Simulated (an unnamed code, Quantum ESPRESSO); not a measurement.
**ZrS2 (P-3m1): Raman and infrared activity**

Wanted: vibrational spectra of ZrS2 (P-3m1) from linear and non-linear response.

Method: DFT LDA, scalar-relativistic, plane waves, PseudoDojo norm-conserving pseudopotentials, in Quantum ESPRESSO 8.0 development, patched.

**Measured values to reproduce.**

“High temperature equilibrium of 3D and 2D chalcogenide perovskites” (2022, arxiv:2212.01429) quotes from earlier work for ZrS2, trigonal layered 1T (bulk crystal): lattice constant a 3.663 Å [Literature value quoted for comparison; measurement temperature not given]; lattice constant c 5.821 Å [Literature value quoted for comparison; measurement temperature not given].

For ZrS2, 1T octahedral layered (bulk crystal), “Stress-Tuned Optical Transitions in Layered 1T-MX2 (M= Hf, Zr, Sn; X= S, Se) Crystals” (2022, arxiv:2210.12074) quotes earlier work: band gap (fundamental indirect gap, quoted from earlier experiment) 1.68 eV [Literature value; other experiments cited in the same table give 1.70 and 1.78 eV.].

“Deviatoric stress-induced metallization, layer reconstruction and collapse of van der Waals bonded zirconium disulfide” (2024, pmc:11193816) reports for ZrS2, 1T trigonal (phase I), by Raman scattering, 532 nm (commercial powder at ambient conditions): Raman mode (Eg in-plane) 248.8 cm⁻¹; Raman mode (A1g out-of-plane) 332.7 cm⁻¹ [Overlaps with a broad neighbouring peak at 312.7 cm-1].

This is a report of a sequence of runs, with most program output left out.

## 1. Set-up

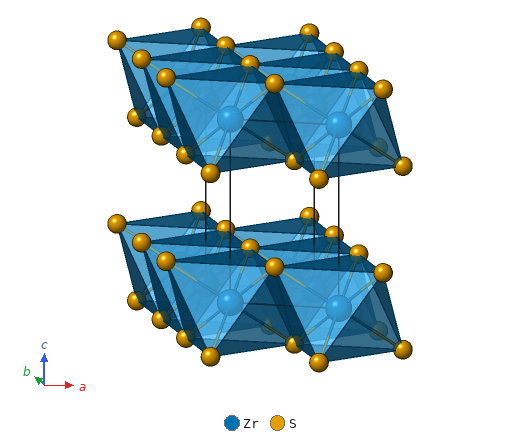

Start, viewed slightly off an axis; zirconium blue, sulfur orange. 1×2×1 cells are drawn. Some periodic images of atoms are drawn too.

As a file:

```
Zr S
1.0
     3.69138    0.00000    0.00000
    -1.84569    3.19683    0.00000
     0.00000    0.00000    6.04108
Zr S
1 2
Cartesian
  0.0000 0.0000 0.0000
  1.8457 1.0656 4.6038
  0.0000 2.1312 1.4372
```

## 2. A probe with smearing

Before anything dear is run, a loose run with smearing shows whether this is a metal and how far the cell is from rest.

File probe.in:

```
&control
   calculation = 'scf'
   prefix = 'x'
   outdir = './tmp'
   pseudo_dir = './pseudo'
   tprnfor = .true.
   tstress = .true.
   verbosity = 'high'
/
&system
   ibrav = 4
   celldm(1) = 6.97570204
   celldm(3) = 1.63653507
   nat = 3
   ntyp = 2
   ecutwfc = 70.0
   occupations = 'smearing'
   smearing = 'gaussian'
   degauss = 0.01
/
&electrons
   conv_thr = 1.0d-07
   mixing_beta = 0.7
   electron_maxstep = 100
/
ATOMIC_SPECIES
 Zr     91.2240  Zr.upf
 S      32.0600  S.upf
ATOMIC_POSITIONS crystal
 Zr     0.000000000   0.000000000   0.000000000
 S      0.666666670   0.333333330   0.762090030
 S      0.333333330   0.666666670   0.237909970
K_POINTS automatic
 6 6 4 0 0 0
```

On the command line:

```sh
$ OMP_NUM_THREADS=1 mpirun -n 8 pw.x -nk 8 -in probe.in > probe.out
```

Hardware: 8 MPI ranks of Intel Xeon at 2.70GHz, shared host.

Read from the output:

| Item | Value |
| --- | --- |
| volume per atom | 23.76 Å³ |
| pressure | -4.455 GPa |
| gap on the k-mesh | 0.9484 eV |

A gap of 0.95 eV opens on this mesh, so the crystal is taken as an insulator; the start stands at -4.5 GPa.

## 3. Relaxing the cell and atoms

Frequencies change by per cents with a per cent of volume, so the structure is first brought to rest at this level of theory.

File relax.in:

```
&control
   calculation = 'vc-relax'
   prefix = 'x'
   outdir = './tmp'
   pseudo_dir = './pseudo'
   tprnfor = .true.
   tstress = .true.
   forc_conv_thr = 2.0d-05
   etot_conv_thr = 1.0d-07
   nstep = 40
/
&system
   ibrav = 4
   celldm(1) = 6.97570204
   celldm(3) = 1.63653507
   nat = 3
   ntyp = 2
   ecutwfc = 70.0
   occupations = 'fixed'
   nbnd = 14
/
&electrons
   conv_thr = 1.0d-11
   mixing_beta = 0.7
   electron_maxstep = 100
/
&ions
/
&cell
   press_conv_thr = 0.2
/
ATOMIC_SPECIES
 Zr     91.2240  Zr.upf
 S      32.0600  S.upf
ATOMIC_POSITIONS crystal
 Zr     0.000000000   0.000000000   0.000000000
 S      0.666666670   0.333333330   0.762090030
 S      0.333333330   0.666666670   0.237909970
K_POINTS automatic
 9 9 6 0 0 0
```

On the command line:

```sh
$ OMP_NUM_THREADS=1 mpirun -n 8 pw.x -nk 8 -in relax.in > relax.out
```

Relaxation path:

| step | energy less that of the first step (eV) | largest force (eV/Å) | volume (Å³) |
| --- | --- | --- | --- |
| 1 | 0.0000 | 0.2903 | 71.29 |
| 2 | -0.0373 | 0.0274 | 69.66 |
| 3 | -0.0499 | 0.2769 | 68.13 |
| 4 | -0.0533 | 0.2645 | 67.80 |
| 5 | -0.0573 | 0.2173 | 67.48 |
| 6 | -0.0617 | 0.1438 | 67.02 |
| 7 | -0.0654 | 0.0431 | 66.34 |
| 8 | -0.0675 | 0.0142 | 65.81 |
| 9 | -0.0713 | 0.0728 | 64.97 |
| 10 | -0.0763 | 0.1141 | 63.94 |
| 11 | -0.0811 | 0.1247 | 62.74 |
| 12 | -0.0833 | 0.0747 | 63.03 |
| 13 | -0.0841 | 0.0056 | 63.31 |
| 14 | -0.0841 | 0.0005 | 63.29 |
| 15 | -0.0841 | 0.0000 | 63.29 |
| 16 | -0.0840 | 0.0000 | 63.29 |

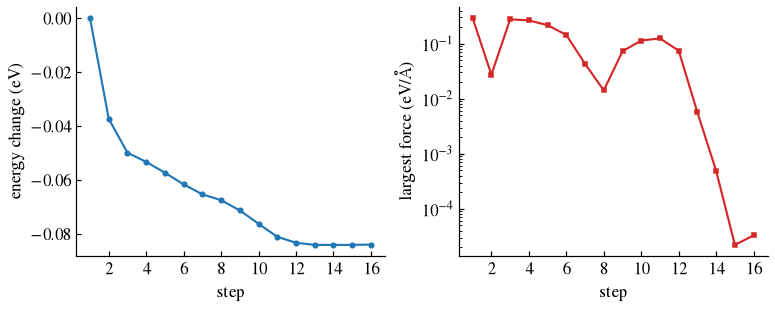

Energy and largest force along the relaxation.

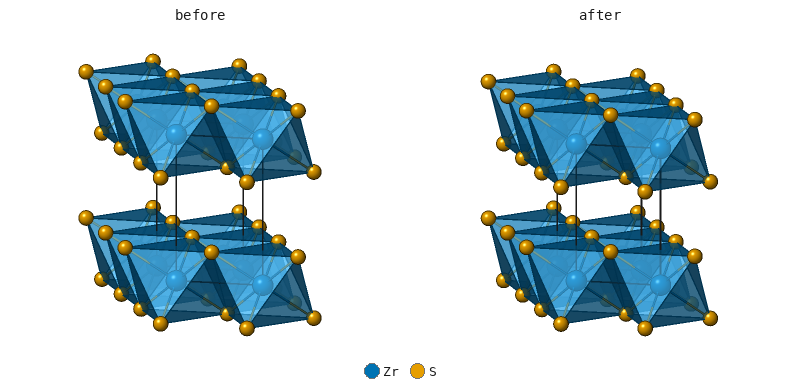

Before and after, at one scale.

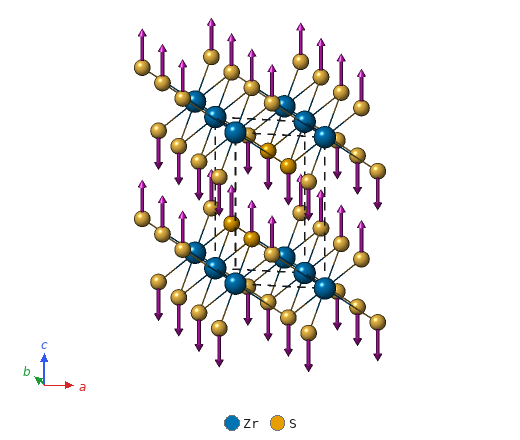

Displacements in the relaxation, exaggerated, measured against the changing cell; the longest in the cell stands for 0.11 Å. 1×2×1 cells are drawn. Some periodic images of atoms are drawn too.

```
conventional cell, symmetrised  before  after   change
                         a (Å)   3.691  3.596   -2.6 %
                         b (Å)   3.691  3.596   -2.6 %
                         c (Å)   6.041  5.652   -6.4 %
              volume (Å³/atom)   23.76  21.10  -11.2 %
```

The atoms that moved most (Å, as changes of fractional coordinates times the final cell):

```
atom     dx     dy      dz  length
  S3  0.000  0.000   0.107   0.107
  S2  0.000  0.000  -0.107   0.107
```

Final coordinates:

```cif
data_structure
_symmetry_space_group_name_H-M 'P 1'
_symmetry_Int_Tables_number 1
_cell_length_a 3.5959
_cell_length_b 3.5959
_cell_length_c 5.6522
_cell_angle_alpha 90.000
_cell_angle_beta 90.000
_cell_angle_gamma 120.000
_cell_volume 63.29
loop_
_atom_site_label
_atom_site_type_symbol
_atom_site_fract_x
_atom_site_fract_y
_atom_site_fract_z
_atom_site_occupancy
Zr1 Zr 0.00000 0.00000 0.00000 1
S2 S 0.66667 0.33333 0.74311 1
S3 S 0.33333 0.66667 0.25689 1
```

The last row of the table of steps is pw.x's closing run on a basis chosen anew for the final cell, so its energy can jump.

Read from the output:

| Property | Result |
| --- | --- |
| volume per atom | 21.10 Å³ |
| pressure | 0.001333 GPa |
| gap on the k-mesh | 0.5057 eV |

The volume changes by -11.2 % from the cell with which this run began.

## 4. Ground state

Perturbation theory inherits every error of the wavefunctions, so the threshold is set near the limit of the arithmetic. With a gap, occupations are fixed, which also allows the response to an electric field.

File scf.in:

```
&control
   calculation = 'scf'
   prefix = 'x'
   outdir = './tmp'
   pseudo_dir = './pseudo'
   tprnfor = .true.
   tstress = .true.
/
&system
   ibrav = 4
   celldm(1) = 6.79532287
   celldm(3) = 1.57182422
   nat = 3
   ntyp = 2
   ecutwfc = 70.0
   occupations = 'fixed'
   nbnd = 14
/
&electrons
   conv_thr = 1.0d-12
   mixing_beta = 0.7
   electron_maxstep = 100
/
ATOMIC_SPECIES
 Zr     91.2240  Zr.upf
 S      32.0600  S.upf
ATOMIC_POSITIONS crystal
 Zr     0.000000000   0.000000000   0.000000000
 S      0.666666667   0.333333333   0.743105727
 S      0.333333333   0.666666667   0.256894273
K_POINTS automatic
 9 9 6 0 0 0
```

On the command line:

```sh
$ OMP_NUM_THREADS=1 mpirun -n 8 pw.x -nk 8 -in scf.in > scf.out
```

The cell stands at 0.0013 GPa, close enough for phonons.

## 5. Zone-centre response

At q = 0 one unit cell holds all displacements; symmetry groups them into irreducible representations that are solved one by one. The response to a field gives ε∞ and the Born charges, which polar modes need. Third-order response adds the Raman tensors.

File ph.in:

```
phonons
&inputph
   prefix = 'x'
   outdir = './tmp'
   fildyn = 'g.dyn'
   tr2_ph = 1.0d-18
   epsil = .true.
   lraman = .true.
   elop = .true.
/
0.000000000000 0.000000000000 0.000000000000
```

On the command line:

```sh
$ OMP_NUM_THREADS=1 mpirun -n 8 ph.x -nk 8 -in ph.in > ph.out
```

Hardware: 8 MPI ranks.

This step gave:

```
miss of the charge sum rule                                       : 0.08416 e
largest acoustic frequency at the zone centre before the sum rule : 0.76 cm⁻¹
highest optical zone-centre mode (no LO-TO term)                  : 326.2 cm⁻¹
lowest optical zone-centre mode                                   : 163.9 cm⁻¹
mean high-frequency dielectric constant                           : 11.84
largest Born charge in size (third of the trace)                  : 5.567 e
```

Born charge (rows field, columns displacement), before the sum rule (e), principal values of the symmetric part by kind of site:

```csv
atom,atoms with these values,low,middle,high,mean
Zr1,1,2.23,7.23,7.23,5.57
S2,2,-3.66,-3.66,-1.12,-2.81
```

In full for Zr1:

```
7.23 0.00 0.00
0.00 7.23 0.00
0.00 0.00 2.23
```

High-frequency dielectric tensor:

```
14.02  0.00  0.00
 0.00 14.02  0.00
 0.00  0.00  7.50
```

The acoustic modes at Γ come out as far as 0.8 cm⁻¹ from zero, where they should vanish, a small numerical error; the Born charges miss their sum rule by 0.084 e, too much: mesh or cutoff is short for the field response.

## 6. Zone-centre analysis

A rigid shift of the crystal must cost nothing, but grids and finite bases break this; the acoustic sum rule is imposed before the matrix is diagonalised again. With Born charges the intensities follow, and the static dielectric tensor.

File dynmat.in:

```
&input
   fildyn = 'g.dyn'
   asr = 'crystal'
   fileig = 'dynmat.eig'
   lperm = .true.
/
```

On the command line:

```sh
$ dynmat.x -in dynmat.in > dynmat.out
```

This step gave:

```yaml
mean_static_dielectric_constant: 39.20
```

Unit eigenvectors of the mass-weighted matrix after the sum rule; no LO-TO term. Modes at Γ, with each element's share of the kinetic energy:

```
mode  frequency (cm⁻¹)  symmetry  Zr %  S %
   1               0.0  acoustic    59   41
   2               0.0  acoustic    59   41
   3               0.0  acoustic    59   41
   4             163.9        Eu    41   59
   5             163.9        Eu    41   59
   6             255.3        Eg     0  100
   7             255.3        Eg     0  100
   8             321.0       A1g     0  100
   9             326.2       A2u    41   59
```

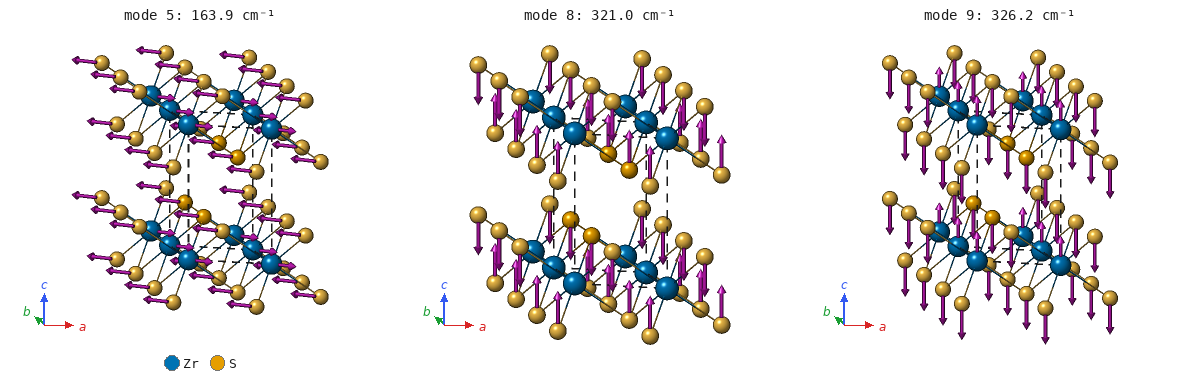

Displacement patterns of modes 5, 8 and 9 at Γ; arrows are exaggerated. 1×2×1 cells are drawn. Some periodic images of atoms are drawn too.

Degenerate modes summed, no LO-TO term. Infrared lines, with heights relative to the strongest:

```csv
position (cm⁻¹),lines merged,label,"IR intensity, relative"
164,2,Eu,100
255,2,Eg,0.0
321,1,A1g,0.0
326,1,A2u,4.7
```

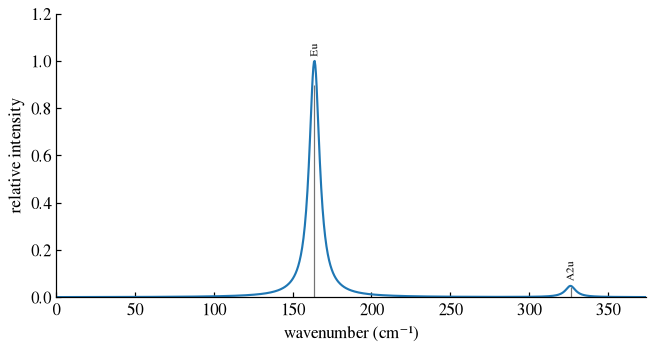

The infrared spectrum, broadened with Lorentzians of width 8 cm⁻¹; bars mark the lines.

Degenerate modes summed. Raman lines, with heights relative to the strongest:

```csv
position (cm⁻¹),lines merged,label,"Raman activity, relative"
164,2,Eu,0.0
255,2,Eg,5.2
321,1,A1g,100
326,1,A2u,0.0
```

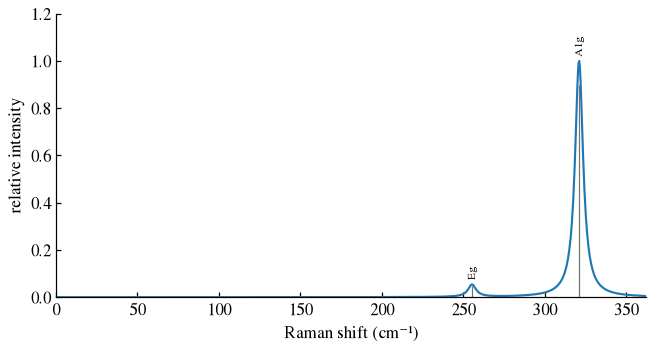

The Raman spectrum, broadened with Lorentzians of width 6 cm⁻¹; bars mark the lines.

Static dielectric tensor (ions relaxed, fixed cell):

```
54.56  0.00  0.00
 0.00 54.56  0.00
 0.00  0.00  8.47
```

The rule moves no optical mode by more than 0.1 cm⁻¹.

## 7. Sum rules set otherwise (asr no)

Without the rule the raw error of the acoustic modes shows.

File dynmat.in:

```
&input
   fildyn = 'g.dyn'
   asr = 'no'
   fileig = 'dynmat.eig'
   lperm = .true.
/
```

On the command line:

```sh
$ dynmat.x -in dynmat.in > dynmat.out
```

This step gave:

```yaml
mean_static_dielectric_constant: 39.36
```

Zone-centre frequencies as printed; negative means imaginary. Modes:

```
mode  frequency (cm⁻¹)
   1              0.49
   2              0.76
   3              0.76
   4             163.9
   5             163.9
   6             255.3
   7             255.3
   8               321
   9             326.2
```

Against the first rule no mode moves by more than 0.8 cm⁻¹.

## 8. Sum rules set otherwise: a sum rule for molecules or wires on a crystal

This rule also removes rotations, which suits wires and not a crystal; it is tried to see the harm.

File dynmat.in:

```
&input
   fildyn = 'g.dyn'
   asr = 'one-dim'
   fileig = 'dynmat.eig'
   lperm = .true.
/
```

On the command line:

```sh
$ dynmat.x -in dynmat.in > dynmat.out
```

Hardware: 1 thread.

The run ended normally, but on settings that are not sound.

The fault: a sum rule for molecules or wires on a crystal; 1 optical mode is projected out to zero frequency, as if it were a rotation, and the static dielectric tensor is spoilt.

For a crystal the rule has to be 'simple' or 'crystal'.

Zone-centre frequencies as printed; negative means imaginary. Modes:

```
mode  frequency (cm⁻¹)
   1                 0
   2                 0
   3                 0
   4                 0
   5             163.9
   6               210
   7             255.3
   8               321
   9             326.2
```

## 9. The LO-TO splitting (1 0 0)

A longitudinal polar mode sets up a macroscopic field that stiffens it; the term hangs on the direction from which q goes to zero.

File dynmat.in:

```
&input
   fildyn = 'g.dyn'
   asr = 'crystal'
   fileig = 'dynmat.eig'
   q(1) = 1.0
   q(2) = 0.0
   q(3) = 0.0
/
```

On the command line:

```sh
$ dynmat.x -in dynmat.in > dynmat.out
```

Read from the output:

```
highest mode moved by the LO-TO term : 323.3 cm⁻¹
```

Zone-centre frequencies as printed; negative means imaginary. Modes:

```csv
mode,frequency (cm⁻¹)
1,0
2,0
3,0
4,163.9
5,255.3
6,255.3
7,321
8,323.3
9,326.2
```

The field moves one mode, from 164 to 323 cm⁻¹; the others stay.

## 10. Modes along a direction of q (0 0 1)

File dynmat.in:

```
&input
   fildyn = 'g.dyn'
   asr = 'crystal'
   fileig = 'dynmat.eig'
   q(1) = 0.0
   q(2) = 0.0
   q(3) = 1.0
/
```

On the command line:

```sh
$ dynmat.x -in dynmat.in > dynmat.out
```

This step gave:

```
highest mode moved by the LO-TO term : 346.6 cm⁻¹
```

Zone-centre frequencies as printed; negative means imaginary. Modes:

```
mode  frequency (cm⁻¹)
   1                 0
   2                 0
   3                 0
   4             163.9
   5             163.9
   6             255.3
   7             255.3
   8               321
   9             346.6
```

The field moves one mode, from 326 to 347 cm⁻¹; the others stay.

## 11. Modes along a direction of q (1 1 1)

File dynmat.in:

```
&input
   fildyn = 'g.dyn'
   asr = 'crystal'
   fileig = 'dynmat.eig'
   q(1) = 1.0
   q(2) = 1.0
   q(3) = 1.0
/
```

On the command line:

```sh
$ dynmat.x -in dynmat.in > dynmat.out
```

Read from the output:

```
highest mode moved by the LO-TO term : 340.2 cm⁻¹
```

Zone-centre frequencies as printed; negative means imaginary. Modes:

| mode | frequency (cm⁻¹) |
| --- | --- |
| 1 | 0 |
| 2 | 0 |
| 3 | 0 |
| 4 | 163.9 |
| 5 | 255.3 |
| 6 | 255.3 |
| 7 | 285.8 |
| 8 | 321 |
| 9 | 340.2 |

The field moves 2 modes; the highest of them now lies at 340 cm⁻¹, where the highest that moved away lay at 326.

## 12. Cross-check with the unnamed code

A second program on the same cell, potentials, cutoff and meshes tests the implementation of the phonon response, not its convergence. Its field response is summed in its own way. Its k mesh is centred on Γ.

This step: DFT LDA, scalar-relativistic, plane waves, PseudoDojo norm-conserving pseudopotentials (unnamed code).

File input.yaml:

```yaml
crystal:
  lattice:
    - [3.5959300044, 0.0, 0.0]
    - [-1.7979650022, 3.114166734, 0.0]
    - [0.0, 0.0, 5.6521698883]
  atoms:
    - { symbol: Zr, position: [0.0, 0.0, 0.0] }
    - { symbol: S, position: [0.6666666667, 0.3333333333, 0.7431057266] }
    - { symbol: S, position: [0.3333333333, 0.6666666667, 0.2568942734] }
kpoints:
  mp_grid: { grid: [9, 9, 6] }
hamiltonian:
  xc: lda
  pseudopotentials: { kind: nc, accuracy: standard }
scf:
  occupations: { method: fixed }
output:
  eigenvalues: true
basis:
  ecutwfc: 952.399
phonons:
  method: dfpt
  dielectric: true
  rigid_motions: translations
  raman: true
```

On the command line:

```sh
$ dft run input.yaml --threads 8 --pin off --max-ram 16384MiB --backend cpu --events-out ev --progress --plain --runs-dir out
```

Run time: 5.8 min. Hardware: 8 threads; peak memory 3.3 GiB.

Read from the output:

| Property | Result |
| --- | --- |
| sum-rule residual before enforcement | 1.20e-4 eV/Å² |
| miss of the charge sum rule | 7.95e-4 e |
| estimated error of the dielectric tensor | 0.05206 |
| estimated error of the Born charges | 0.05066 e |
| mean high-frequency dielectric constant | 11.27 |
| largest Born charge in size (third of the trace) | 5.447 e |
| mean static dielectric constant | 37.13 |
| highest mode moved by the LO-TO term | 346.5 cm⁻¹ |

(Continued in part 2 of 2.)

[Host names and launcher messages were left out of these logs when they were recorded.]

[Logs are printed without paths, hosts, clocks, repeated set-up lines and the standing remarks that a program may print on its own settings, such as how far it seeks lower states.]

[Hosts, paths, dates, database ids (printed as entryN), source tags and the programs' standing remarks are cut or masked in the printed files.]
